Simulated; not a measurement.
# Single-point calculation of SiC

- system: SiC (P6₃mc, 4 atoms in the cell)
- method: DFT, PBEsol, plane waves, PAW, no spin polarisation

The structure derives from an entry of the Crystallography Open Database.

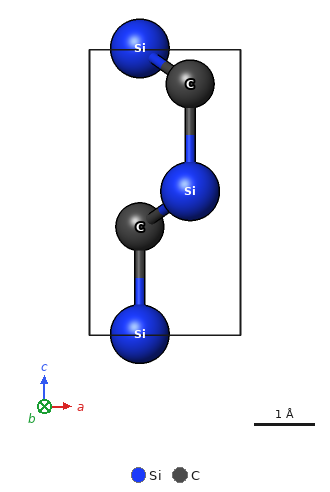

**Figure 1.** The structure (ball-and-stick view of the cell of the calculation, along the b axis).

**The input**
```yaml
crystal:
  lattice:
    - [2.9525984955, 0.0, 0.0]
    - [-1.4762992477, 2.5570253042, 0.0]
    - [0.0, 0.0, 4.8394101435]
  atoms:
    - { symbol: Si, position: [0.3333333333, 0.6666666667, 0.0045879413] }
    - { symbol: Si, position: [0.6666666667, 0.3333333333, 0.5045879413] }
    - { symbol: C, position: [0.3333333333, 0.6666666667, 0.3804120587] }
    - { symbol: C, position: [0.6666666667, 0.3333333333, 0.8804120587] }
basis:
  ecutwfc: "300 eV"
kpoints:
  mp_grid: { grid: [12, 12, 6] }
hamiltonian:
  xc: pbesol
scf:
  occupations: { method: fixed }
output:
  forces: true
  eigenvalues: true
  stress: true
accuracy: medium
```

Launched with:
```bash
dft run input.yaml --threads 1 --pin off --max-ram 3072MiB --backend cpu --events-out ev --progress --plain --runs-dir out
```

**Output**
```
Warning: basis.ecutwfc = 300 eV is below the records' recommended 420 eV, and the density's cutoff is lower with it unless basis.ecutrho_ratio is high enough to keep the records' density cutoff: compare with a run at a higher cutoff
Engine: dft, x86_64-unknown-linux-gnu
Pseudopotentials: kind: paw
Pseudopotential: Si, paw, valence charge 4, recommended cutoff 420 eV (normal), Si.paw
Pseudopotential: C, paw, valence charge 4, recommended cutoff 420 eV (normal), C.paw
Functional definition: PBEsol
  exchange = pbesol_x
  correlation = pbesol_c
Crystal: 4 atoms, lattice volume = 36.537 Å³
Basis set: ecut = 300 eV, 403 PW (Γ), exchange–correlation on 36×36×60 points (8 copies of the dense FFT grid, shifted against one another)
Bands: 12, of which v1, the nominal top of the filled ones, is band 8 counted from 1 (7 counted from 0)
Symmetry: 12 space group operations
Space group: P63mc (ITA 186), of the structure as read, at distance tolerance 3.3e-5 Å
k-points: 76 of 864 (time reversal used)
Non-local potential: Si, projectors of the file, l = 0: 2, l = 1: 2, l = 2: 2
Non-local potential: C, projectors of the file, l = 0: 2, l = 1: 2, l = 2: 1
PAW form: soft (Blöchl's): semilocal exchange-correlation on the pseudo side does not see the compensation charge
PAW frozen core: Si, regenerated for the run's functional, and the local potential with it (the file was generated under x = pbe(κ = 0.804, μ = 0.2195149727645171), c = pbe(β = 0.06672455060314922))
PAW frozen core: C, regenerated for the run's functional, and the local potential with it (the file was generated under x = pbe(κ = 0.804, μ = 0.2195149727645171), c = pbe(β = 0.06672455060314922))
PAW one-centre angular grid: Si, 110 points (default); XC on 64 Gauss nodes
PAW one-centre angular grid: C, 110 points (default); XC on 64 Gauss nodes
Initial density: superposition of atomic densities (neutral atoms: chi_scale 0, normalization atom), corrected by the library's trained network
Initial wavefunctions: pseudopotential atomic-orbital guess
Functional: x = pbesol(κ = 0.804, μ = 0.12345679012345678), c = pbesol(β = 0.046)
SCF iter   1: F=—  HF=-1736.634211 eV  |F-HF|=—  |Δ(HF+E_count)|=         —  Δρ=1.21e-2  dr2=4.46e-2  ethr=1.77e-3  ⟨swp⟩=4.4  Hψ=5243  notcnv=0  defer=143
preconditioner: auto → none  [insulator: Δε(μ)=1.726 eV  Ē_g=12.695 eV  n_scr=2 (ndim 8)  ℏωp=24.6 eV  f_vac=0.000  ε∞_Penn≈4.7]
SCF iter   2: F=—  HF=-1736.622107 eV  |F-HF|=—  |Δ(HF+E_count)|=   1.21e-2  Δρ=3.49e-3  dr2=1.52e-3  ethr=2.79e-4  ⟨swp⟩=2.7  Hψ=2201  notcnv=0  defer=148
SCF iter   3: F=—  HF=-1736.622271 eV  |F-HF|=—  |Δ(HF+E_count)|=   1.64e-4  Δρ=1.77e-3  dr2=2.18e-4  ethr=9.52e-6  ⟨swp⟩=2.5  Hψ=1586  notcnv=0  defer=147
SCF iter   4: F=—  HF=-1736.622490 eV  |F-HF|=—  |Δ(HF+E_count)|=   2.19e-4  Δρ=2.28e-4  dr2=3.23e-6  ethr=1.36e-6  ⟨swp⟩=2.0  Hψ=1520  notcnv=0  defer=56
SCF iter   5: F=—  HF=-1736.622497 eV  |F-HF|=—  |Δ(HF+E_count)|=   7.45e-6  Δρ=9.78e-6  dr2=1.09e-8  ethr=2.02e-8  ⟨swp⟩=2.1  Hψ=1511  notcnv=0
SCF iter   6: F=-1736.622497 eV  HF=-1736.622497 eV  |F-HF|=4.91e-11  |Δ(HF+E_count)|=   5.78e-9  Δρ=9.31e-7  dr2=1.82e-10  ethr=6.81e-11  ⟨swp⟩=3.2  Hψ=4362  notcnv=0
SCF 1 converged in 6 iterations: F = -1736.622497 eV  dr2 = 1.82e-10
  greatest PAW one-centre occupation: 0.659 electrons in one spin orbital (limit 2), on the C atom at site 3 (counted from 0), in its partial waves of l = 0
```

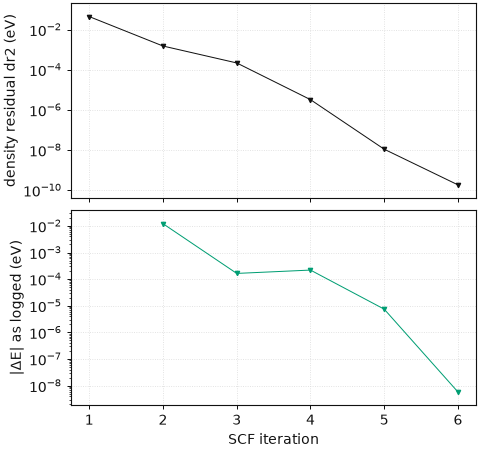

**Figure 2.** Convergence of the self-consistent field: density residual dr2 and size of the energy change against the SCF iteration. The residual falls at every step.

```
SCF converged after 6 iterations
Free energy (F): -1736.622497 eV
Harris-Foulkes:  -1736.622497 eV  (|F-HF|=4.91e-11)
Internal energy: -1736.622497 eV  (E = F + TS)
E sigma→0 (E₀):  -1736.622497 eV
Fermi energy:    11.271524 eV
--- Per-component energies (eV) ---
  E_band       = 77.180225
  E_kinetic    = 285.740001
  E_local      = -193.389728  (includes V_loc(G=0)·N_el)
  E_nonlocal   = 106.156249
  E_hartree    = 61.476186
  E_xc         = -214.441106
  E_vxc        = -224.949551  (∫ρ·V_xc dr)
  E_paw        = -1189.418110  (= ΣΔE_a)
  E_vpaw       = -19.329300  (= ΣTr[D̂ρ^β])
  E_aug_tail   = 0.000134  (compensation charges beyond the density's cutoff)
  E_ewald      = -592.851444
  E_core_change = 0.105322  (= ΣΔE_core)
  E_smearing   = -0.000000  (= −TS)
  E_closure    = 0.000000  (closes the sum)
  Σ components = -1736.622497   (vs F -1736.622497, Δ=0.00e0)
--- Forces (eV/Å), atoms counted from 1 ---
  atom   1  Si     0.00000000    -0.00000000    -0.00268995
  atom   2  Si    -0.00000000     0.00000000    -0.00268995
  atom   3  C     -0.00000000     0.00000000     0.00266935
  atom   4  C      0.00000000    -0.00000000     0.00266935
  max |Σ_I F_I| component: 4.12e-5 eV/Å
--- Stress (GPa, compression-positive) ---
       35.901261       0.000000       0.000000
        0.000000      35.901261      -0.000000
        0.000000       0.000000      35.819705
  P = ⅓ Tr σ = 35.8741 GPa (358.741 kbar)
--- Band table (eV; the first three rows and the last of 76) ---
  k-point 0: bands = ["-5.4027", "-1.3059", "1.7209", "9.8516", "9.8516", "11.1633", "11.2715", "11.2715", "17.0058", "18.5989", "18.5989", "18.6408"]
  k-point 1: bands = ["-5.2526", "-1.9841", "2.6373", "9.9323", "9.9323", "10.3866", "11.1508", "11.1508", "17.1331", "18.6099", "18.6099", "19.0858"]
  k-point 2: bands = ["-4.8059", "-3.0971", "4.4415", "8.6171", "10.1596", "10.1596", "10.8624", "10.8624", "17.5077", "18.7675", "18.7675", "18.8461"]
  k-point 75: bands = ["0.0543", "0.0543", "3.0284", "3.0284", "4.8759", "4.8759", "9.4322", "9.4322", "16.8465", "16.8465", "17.3750", "17.3750"]
```

**Key numbers**

```tsv
quantity	value
outcome	converged
space group (tolerance 0.01 Å)	P6₃mc (186)
electrons treated	16
free energy	−1736.6225 eV
Fermi energy	11.272 eV
gap on the k-point mesh	1.86 eV
pressure	35.87 GPa
largest force (length of the vector)	0.003 eV/Å
hardware	1 thread of Intel Xeon (Granite Rapids), 32 GiB of memory available, shared host
wall time	1.3 s
peak memory	0.34 GiB
```

**Notes**

Settings chosen away from the usual ones: basis.ecutwfc set to 300 eV (from 420); accuracy set to medium. These settings are looser than, or depart from, a standard set-up, so the numbers are not reference values for this system. The program warns: the cutoff is below the recommended one.
